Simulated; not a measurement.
# C2H9FInP: a spread of methods and bases, part 2 of 2

Gaussian basis; the settings change from run to run. Earlier steps stand in the parts before.

**6. r2SCAN50/x2c-TZVPPall**

This run has D3(BJ) with three-body dispersion, the search for lower states set to off.

Input file in.yaml:

```yaml
crystal:
  periodic: [false, false, false]
  atoms:
    - {symbol: C, position_ang: [-1.867914, 1.325253, -0.546558]}
    - {symbol: In, position_ang: [-0.013603, 0.641363, 0.278170]}
    - {symbol: C, position_ang: [0.853598, 0.207010, 2.187527]}
    - {symbol: F, position_ang: [1.466471, 1.015589, -1.042026]}
    - {symbol: P, position_ang: [0.549015, -1.673556, -1.228963]}
    - {symbol: H, position_ang: [-2.170942, 2.265014, -0.082691]}
    - {symbol: H, position_ang: [-1.737538, 1.485332, -1.616994]}
    - {symbol: H, position_ang: [-2.658807, 0.591233, -0.385077]}
    - {symbol: H, position_ang: [1.915720, 0.002406, 2.051486]}
    - {symbol: H, position_ang: [0.740189, 1.055950, 2.863212]}
    - {symbol: H, position_ang: [0.374352, -0.661142, 2.642567]}
    - {symbol: H, position_ang: [1.931587, -1.929580, -1.151334]}
    - {symbol: H, position_ang: [0.491142, -1.337666, -2.595316]}
    - {symbol: H, position_ang: [0.113730, -3.016306, -1.345204]}
basis:
  gaussian: {orbitals: x2c-TZVPPall}
hamiltonian: {xc: {name: r2SCAN50}, dispersion: d3bjatm}
scf: {lower_state_search: off}
output: {forces: true}
```

On the command line:

```
$ dft run in.yaml --threads 4 --pin off --events-out ev --progress --plain --max-ram 11315MiB
```

Output, shortened:

```text
Functional definition: r2SCAN50
  name "r2SCAN50"
  cite "Bursch, Neugebauer, Ehlert & Grimme, J. Chem. Phys. 156, 134105 (2022) doi:10.1063/5.0086040"
  cite "Furness, Kaplan, Ning, Perdew & Sun, J. Phys. Chem. Lett. 11, 8208 (2020) doi:10.1021/acs.jpclett.0c02405"
  cite "Furness, Kaplan, Ning, Perdew & Sun, J. Phys. Chem. Lett. 11, 9248 (2020) doi:10.1021/acs.jpclett.0c03077"
  parent r2scan
[...]
2187 factors; their error is unknown
[...]
mean field -174281.64053727 eV, -6404.7321574058 hartree, gradient 6.2e-6 eV, S^2 0.000000; 0 other end points of the search recorded, 0 dependent functions left out
[...]
reference -174281.64054647 eV, -6404.7321577438 hartree; 47, 47 occupied and 274, 274 virtual orbitals, 2187 factors
Total energy: -174281.75727177 eV, -6404.7364473194 hartree
Relativity: scalar
[...]
Atom 6 at    -1.737538     1.485332    -1.616994 Å, force    -0.045962    -0.047322     0.324526 eV/Å
Atom 7 at    -2.658807     0.591233    -0.385077 Å, force     0.230718     0.231007    -0.055706 eV/Å
Atom 8 at     1.915720     0.002406     2.051486 Å, force    -0.322443     0.060608     0.047589 eV/Å
Atom 9 at     0.740189     1.055950     2.863212 Å, force     0.045145    -0.268706    -0.193089 eV/Å
Atom 10 at     0.374352    -0.661142     2.642567 Å, force     0.153831     0.264662    -0.126889 eV/Å
Atom 11 at     1.931587    -1.929580    -1.151334 Å, force    -0.285872     0.069698    -0.000176 eV/Å
Atom 12 at     0.491142    -1.337666    -2.595316 Å, force     0.004007    -0.049811     0.289754 eV/Å
Atom 13 at     0.113730    -3.016306    -1.345204 Å, force     0.073139     0.306646     0.052732 eV/Å
Dipole moment:    -0.396606    -0.610942     0.144740 e Å
Checks for a lower state left out: stability, starts, cluster_reference, orbital_swaps, neighbouring_geometries, increment
```

Wall time 4.3 s (4 threads of AMD EPYC 9R45, shared host); peak memory 1.4 GiB.

Largest force 0.467 eV/Å, dipole 3.57 D.

**7. wPBEh/def2-TZVPP**

Set apart from the defaults: atoms shaken by 0.08 Å, a point charge of 0.50 e beside it.

Input file in.yaml:

```yaml
crystal:
  periodic: [false, false, false]
  atoms:
    - {symbol: C, position_ang: [-1.782979, 1.252043, -0.559776]}
    - {symbol: In, position_ang: [-0.155346, 0.616577, 0.108596]}
    - {symbol: C, position_ang: [0.826453, 0.253501, 2.266299]}
    - {symbol: F, position_ang: [1.404988, 1.056200, -0.975112]}
    - {symbol: P, position_ang: [0.632241, -1.740309, -1.296573]}
    - {symbol: H, position_ang: [-2.260987, 2.212006, -0.095575]}
    - {symbol: H, position_ang: [-1.802595, 1.402718, -1.555188]}
    - {symbol: H, position_ang: [-2.572304, 0.552896, -0.402520]}
    - {symbol: H, position_ang: [1.840429, 0.094010, 1.961279]}
    - {symbol: H, position_ang: [0.681145, 1.143375, 2.766182]}
    - {symbol: H, position_ang: [0.432283, -0.613138, 2.751789]}
    - {symbol: H, position_ang: [1.917187, -1.880214, -1.090404]}
    - {symbol: H, position_ang: [0.442377, -1.366771, -2.585043]}
    - {symbol: H, position_ang: [0.197622, -3.016128, -1.249744]}
basis:
  gaussian: {orbitals: def2-TZVPP, point_charges: [{charge: 0.50, position_ang: [6.249, 0.898, 0.886]}]}
hamiltonian: {xc: {name: wPBEh}}
output: {forces: true}
```

The command is unchanged.

Output, shortened:

```text
Functional definition: wPBEh
  name "wPBEh"
  cite "Heyd, Scuseria & Ernzerhof, J. Chem. Phys. 118, 8207 (2003) doi:10.1063/1.1564060"
  cite "Krukau, Vydrov, Izmaylov & Scuseria, J. Chem. Phys. 125, 224106 (2006) doi:10.1063/1.2404663"
  cite "Heyd & Scuseria, J. Chem. Phys. 120, 7274 (2004) doi:10.1063/1.1668634"
  cite "Ernzerhof & Perdew, J. Chem. Phys. 109, 3313 (1998) doi:10.1063/1.476928"
  cite "Perdew, Burke & Ernzerhof, Phys. Rev. Lett. 77, 3865 (1996) doi:10.1103/PhysRevLett.77.3865"
  parent pbe
[...]
1828 factors; their error is unknown
148 factors; integrals over basis functions are off by at most 4.8e-7 eV
[...]
mean field -19393.99732656 eV, -712.7162560277 hartree, gradient 3.4e-5 eV, S^2 0.000000; 0 other end points of the search recorded, 0 dependent functions left out
[...]
Atom 4 at     0.632241    -1.740309    -1.296573 Å, force    -2.684496     1.903336     1.633751 eV/Å
Atom 5 at    -2.260987     2.212006    -0.095575 Å, force     1.231176    -1.530168    -0.641378 eV/Å
Atom 6 at    -1.802595     1.402718    -1.555188 Å, force     0.185629     0.699948    -3.575271 eV/Å
Atom 7 at    -2.572304     0.552896    -0.402520 Å, force    -0.682790    -0.824020     0.278160 eV/Å
Atom 8 at     1.840429     0.094010     1.961279 Å, force     0.687311    -0.001193     0.094273 eV/Å
Atom 9 at     0.681145     1.143375     2.766182 Å, force    -0.225588     1.781159     1.301610 eV/Å
Atom 10 at     0.432283    -0.613138     2.751789 Å, force    -0.336956    -0.376537     0.370198 eV/Å
Atom 11 at     1.917187    -1.880214    -1.090404 Å, force     2.677974    -0.321710    -0.022707 eV/Å
Atom 12 at     0.442377    -1.366771    -2.585043 Å, force     0.247863     0.001307    -1.342345 eV/Å
Atom 13 at     0.197622    -3.016128    -1.249744 Å, force    -0.374336    -1.494060    -0.241636 eV/Å
Dipole moment:    -0.624903    -0.670234    -0.266788 e Å
```

It took 3.2 s on 4 threads of AMD EPYC 9R45, shared host; peak memory 1.2 GiB.

Largest force 7.143 eV/Å, dipole 4.58 D.

**8. B97/def2-TZVPD**

This run has charge +1, multiplicity 2.

Input file in.yaml:

```yaml
crystal:
  periodic: [false, false, false]
  atoms:
    - {symbol: C, position_ang: [-1.867914, 1.325253, -0.546558]}
    - {symbol: In, position_ang: [-0.013603, 0.641363, 0.278170]}
    - {symbol: C, position_ang: [0.853598, 0.207010, 2.187527]}
    - {symbol: F, position_ang: [1.466471, 1.015589, -1.042026]}
    - {symbol: P, position_ang: [0.549015, -1.673556, -1.228963]}
    - {symbol: H, position_ang: [-2.170942, 2.265014, -0.082691]}
    - {symbol: H, position_ang: [-1.737538, 1.485332, -1.616994]}
    - {symbol: H, position_ang: [-2.658807, 0.591233, -0.385077]}
    - {symbol: H, position_ang: [1.915720, 0.002406, 2.051486]}
    - {symbol: H, position_ang: [0.740189, 1.055950, 2.863212]}
    - {symbol: H, position_ang: [0.374352, -0.661142, 2.642567]}
    - {symbol: H, position_ang: [1.931587, -1.929580, -1.151334]}
    - {symbol: H, position_ang: [0.491142, -1.337666, -2.595316]}
    - {symbol: H, position_ang: [0.113730, -3.016306, -1.345204]}
basis:
  gaussian: {orbitals: def2-TZVPD}
total_charge: 1
magnetization: {spin_polarized: true, initial_magnetization: 1}
hamiltonian: {xc: {name: B97}}
output: {forces: true}
```

Same command.

Output, shortened:

```text
Functional definition: B97
  name "B97"
  cite "Becke, J. Chem. Phys. 107, 8554 (1997) doi:10.1063/1.475007"
[...]
      + integral(e_c_pw_opposite_spin*poly(b97_u_opposite, cos0, cos1, cos2))
1788 factors; their error is unknown
[...]
mean field -19392.48658835 eV, -712.6607374223 hartree, gradient 1.1e-5 eV, S^2 0.763916; 5 other end points of the search recorded, 0 dependent functions left out
[...]
reference -19392.48662417 eV, -712.6607387389 hartree; 33, 32 occupied and 261, 262 virtual orbitals, 1788 factors
Total energy: -19392.48662417 eV, -712.6607387389 hartree
Atom 0 at    -1.867914     1.325253    -0.546558 Å, force    -2.243607     0.939617    -0.403775 eV/Å
Atom 1 at    -0.013603     0.641363     0.278170 Å, force     1.342105    -0.631274    -1.595149 eV/Å
Atom 2 at     0.853598     0.207010     2.187527 Å, force     0.543096    -0.207799     2.397507 eV/Å
[...]
Atom 4 at     0.549015    -1.673556    -1.228963 Å, force     0.104496    -0.420313    -0.277063 eV/Å
Atom 5 at    -2.170942     2.265014    -0.082691 Å, force     0.321615     0.033364     0.276592 eV/Å
Atom 6 at    -1.737538     1.485332    -1.616994 Å, force     0.719241    -0.183108    -0.060219 eV/Å
Atom 7 at    -2.658807     0.591233    -0.385077 Å, force     0.304406    -0.341299     0.286572 eV/Å
Atom 8 at     1.915720     0.002406     2.051486 Å, force     0.046551     0.100817    -0.735478 eV/Å
Atom 9 at     0.740189     1.055950     2.863212 Å, force    -0.216944     0.251981    -0.261838 eV/Å
Atom 10 at     0.374352    -0.661142     2.642567 Å, force    -0.368067    -0.067525    -0.393169 eV/Å
Atom 11 at     1.931587    -1.929580    -1.151334 Å, force    -0.009741     0.092724     0.086984 eV/Å
Atom 12 at     0.491142    -1.337666    -2.595316 Å, force    -0.045604     0.106861     0.050299 eV/Å
Atom 13 at     0.113730    -3.016306    -1.345204 Å, force    -0.116512     0.149402     0.177332 eV/Å
Dipole moment:    -0.651569    -0.379163     0.493783 e Å
```

It took 16 s on 4 threads of AMD EPYC 9R45, shared host; peak memory 1.6 GiB.

Largest force 2.467 eV/Å, ⟨S²⟩ 0.764.

**9. PBE0/def2-SVPD**

Options: coordinates scaled by 1.25, finite nuclei, high accuracy.

Input file in.yaml:

```yaml
crystal:
  periodic: [false, false, false]
  atoms:
    - {symbol: C, position_ang: [-2.334892, 1.656566, -0.683198]}
    - {symbol: In, position_ang: [-0.017004, 0.801704, 0.347713]}
    - {symbol: C, position_ang: [1.066997, 0.258763, 2.734409]}
    - {symbol: F, position_ang: [1.833089, 1.269486, -1.302532]}
    - {symbol: P, position_ang: [0.686268, -2.091945, -1.536203]}
    - {symbol: H, position_ang: [-2.713677, 2.831267, -0.103364]}
    - {symbol: H, position_ang: [-2.171923, 1.856665, -2.021242]}
    - {symbol: H, position_ang: [-3.323509, 0.739041, -0.481346]}
    - {symbol: H, position_ang: [2.394649, 0.003008, 2.564358]}
    - {symbol: H, position_ang: [0.925236, 1.319937, 3.579015]}
    - {symbol: H, position_ang: [0.467941, -0.826428, 3.303208]}
    - {symbol: H, position_ang: [2.414484, -2.411975, -1.439168]}
    - {symbol: H, position_ang: [0.613927, -1.672082, -3.244145]}
    - {symbol: H, position_ang: [0.142162, -3.770383, -1.681505]}
basis:
  gaussian: {orbitals: def2-SVPD, nuclear_model: gaussian}
hamiltonian: {xc: {name: PBE0}}
accuracy: high
```

Same command.

Output:

```text
Functional definition: PBE0
  name "PBE0"
  cite "Adamo & Barone, J. Chem. Phys. 110, 6158 (1999) doi:10.1063/1.478522"
  cite "Perdew, Burke & Ernzerhof, Phys. Rev. Lett. 77, 3865 (1996) doi:10.1103/PhysRevLett.77.3865"
  parent pbe
  parameter a = 0.25
  parameter kappa = 0.804
  parameter beta = 0.06672455060314922
  exchange = (1 - a)*pbe_x(kappa = kappa, mu = beta*pi^2/3) + a*exact_x
  correlation = pbe_c(beta = beta)
4166 factors; integrals over basis functions are off by at most 1.4e-8 eV
mean field evaluation 1: about -19367.1065 eV, gradient 6.1e1 eV
mean field evaluation 2: about -19143.4481 eV, gradient 2.3e2 eV
mean field evaluation 4: about -19375.4699 eV, gradient 1.2e1 eV
mean field evaluation 8: about -19375.8533 eV, gradient 6.7e-1 eV
mean field evaluation 16: about -19375.9104 eV, gradient 4.9e-4 eV
mean field -19375.91038805 eV, -712.0515732971 hartree, gradient 7.0e-8 eV, S^2 0.000000; 0 other end points of the search recorded, 0 dependent functions left out
reference -19375.91039335 eV, -712.0515734919 hartree; 33, 33 occupied and 158, 158 virtual orbitals, 4166 factors
Total energy: -19375.91039335 eV, -712.0515734919 hartree
```

Wall time 4.2 s (4 threads of AMD EPYC 9R45, shared host); peak memory 1.3 GiB.

**10. The runs in one table**

| level | charge | multiplicity | geometry | functions | energy (eV) | time |
| --- | --- | --- | --- | --- | --- | --- |
| SPW92/def2-TZVPD | 1 | 2 | relaxed | 294 | -19312.411 | 7 s |
| B3LYP5/def2-mTZVP | 0 | 1 | shaken | 142 | -19390.592 | 1.8 s |
| PBEsol/ANO-RCC-VTZP | -1 | 2 | relaxed, point charge | 318 | -174159.267 | 65 s |
| BLYP/x2c-TZVPPall | 1 | 2 | relaxed, point charge | 321 | -174280.798 | 10 s |
| r2SCAN50/x2c-TZVPPall | 0 | 1 | relaxed | 321 | -174281.757 | 4.3 s |
| wPBEh/def2-TZVPP | 0 | 1 | shaken, point charge | 311 | -19393.997 | 3.2 s |
| B97/def2-TZVPD | 1 | 2 | relaxed | 294 | -19392.487 | 16 s |
| PBE0/def2-SVPD | 0 | 1 | scaled | 191 | -19375.910 | 4.2 s |

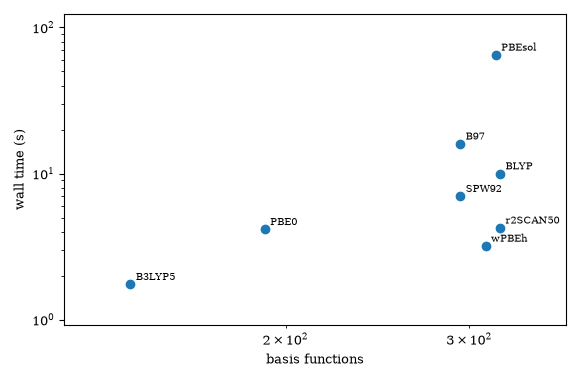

Wall time against the number of basis functions (shared host).

**11. Summary of results**

This closing draws on all 2 parts.

```
quantity                      value
    runs                          8
quickest   B3LYP5/def2-mTZVP, 1.8 s
 slowest  PBEsol/ANO-RCC-VTZP, 65 s
```

In words: The runs differ in state or geometry as well as level, so their energies can't be set against each other. Run time spans a factor of 37, from B3LYP5/def2-mTZVP to PBEsol/ANO-RCC-VTZP. The jobs differ in tasks and options as well as level. At the PBE0-D4/def2-TZVP geometry and in the same state, the sound runs without point charges leave forces up to 0.47 eV/Å (r2SCAN50/x2c-TZVPPall), against 17.9 eV/Å where the atoms were moved.
